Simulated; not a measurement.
SrCl2 (3 atoms in the cell), run with an electronic-structure code.

```
crystal:
  lattice:
    - [0.0, 3.4538300945, 3.4538300945]
    - [3.4538300945, 0.0, 3.4538300945]
    - [3.4538300945, 3.4538300945, 0.0]
  atoms:
    - { symbol: Sr, position: [0.0, 0.0, 0.0] }
    - { symbol: Cl, position: [0.75, 0.75, 0.75] }
    - { symbol: Cl, position: [0.25, 0.25, 0.25] }
basis:
  ecutwfc: 420
kpoints:
  mp_grid: { grid: [6, 6, 6] }
hamiltonian:
  xc: pbesol
scf:
  occupations: { method: gaussian, width: 0.02 }
  mixing: { algorithm: anderson, beta: 0.005, ndim: 1 }
  max_iter: 50
output:
  forces: true
  eigenvalues: true
  stress: true
```

Command:
```bash
dft run input.yaml --threads 8 --pin off --max-ram 16384MiB --backend cpu --events-out ev --progress --plain --runs-dir out
```

Q: What does the convergence history look like?

A: The run converged; it took 36 iterations. Up to iteration 31 density mixing fails to converge: the residual only creeps down, by about 1 % a step, and is still near 0.012. After iteration 31 the program gave up density mixing and went on by direct minimisation of the free energy, which closed the SCF. The input holds an odd setting (mixing far too weak). The SCF closed; whether the result suffers can't be told from this run alone.

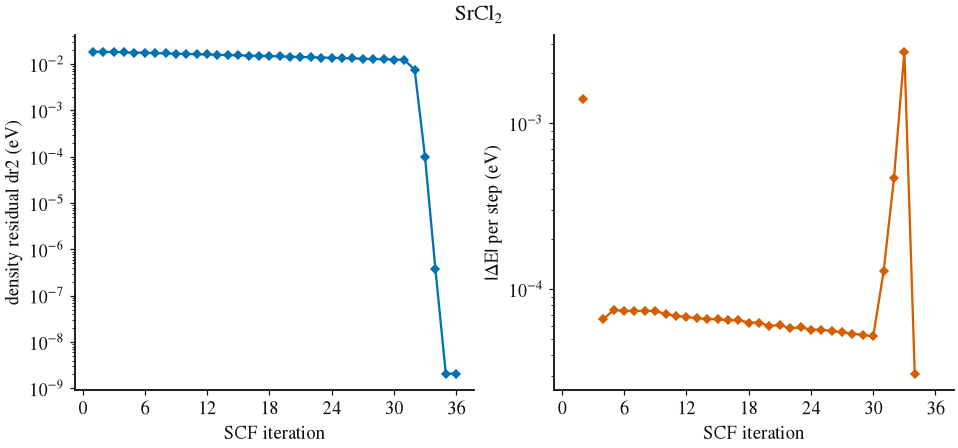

SCF iterations of a calculation: density residual dr2, step-to-step change of the Harris–Foulkes energy. Energy differences below 3 × 10⁻⁶ eV aren't drawn. The starting density is a sum of atomic densities corrected by a trained network.

Run time: the run behind this (3 atoms in its input) took 1.4 s (wall time) on 8 threads of Arm Neoverse V2, with a peak memory of 0.37 GiB. The host was shared, and the program was a development build.
